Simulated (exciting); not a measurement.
The Be K edge of atom 2 in BeS, space group F-43m, with 4 S at 2.10 Å (tetrahedral, site symmetry -43m), was computed at 4 levels: exchange and screened direct term (singlet BSE), exchange term alone (RPA), independent particles and screened direct term alone. Common settings: exciting, all-electron LAPW+lo, PBEsol, 6×6×6 shifted k points, 13 conduction bands, |G+q| up to 3 bohr⁻¹, full RPA screening with nempty = 32, Lorentzian half width 0.45 eV.

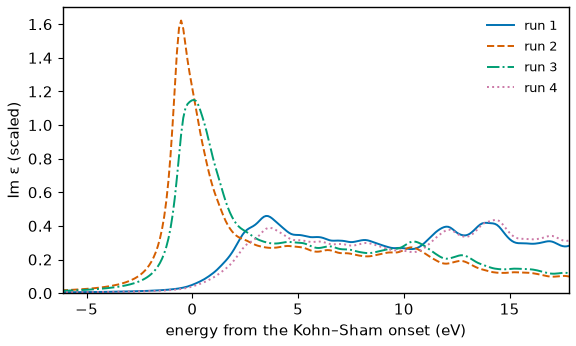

Energy from the Kohn–Sham onset, core level to the lowest empty state found on the meshes used; all runs on one relative scale.

The database entry behind the starting cell differs from later determinations by our own check (0.1 to 0.3 % short, probably kX units), so it need not match the best structure at ambient conditions.

Question: Which run is which, and why?

Run 1: independent particles; highest local maximum in the window at 3.5 eV. Run 2: screened direct term alone; highest local maximum in the window at -0.5 eV. Run 3: exchange and screened direct term (singlet BSE); highest local maximum in the window at 0.1 eV. Run 4: exchange term alone (RPA); highest local maximum in the window at 14.3 eV. The attractive direct term pulls weight down: the curves pass 0.17 at 1.5, -1.9, -1.5 and 1.9 eV in the order of the runs. Exchange is repulsive: the centre of weight of the curve lies at 4.8 eV with it and at 4.0 eV without it. Fine structure above the first lines is partly noise of the 216-point mesh. Exchange alone moves the bare spectrum by 11 % r.m.s., towards higher energy.

Measured cost of this study's runs, whether or not they are used above (exciting, PBEsol, LAPW, BeS, 2 atoms), on shared hosts:

| run | k-mesh | empty bands | hardware | runs | wall time |
| --- | --- | --- | --- | --- | --- |
| SCF | 5×5×5 | – | 2 MPI ranks of Arm Neoverse V1 | 2 | 12 s each |
| core-level BSE | 6×6×6 | 13 | 2 MPI ranks of Arm Neoverse V1 | 1 | 29 min |
| independent-particle core spectrum, from stored matrix elements | 6×6×6 | 13 | 2 threads of Arm Neoverse V1 | 1 | 1.5 s |
| core-level BSE without the direct term, from stored matrix elements | 6×6×6 | 13 | 2 threads of Arm Neoverse V1 | 1 | 2.3 min |
| core-level BSE without exchange, from stored matrix elements | 6×6×6 | 13 | 2 threads of Arm Neoverse V1 | 1 | 2.3 min |

Each time is that of one step. Some steps read the files of earlier runs, which need not all be listed here.

[Hosts, paths, dates, database ids (printed as entryN), source tags and the programs' standing remarks are cut or masked in the printed files.]
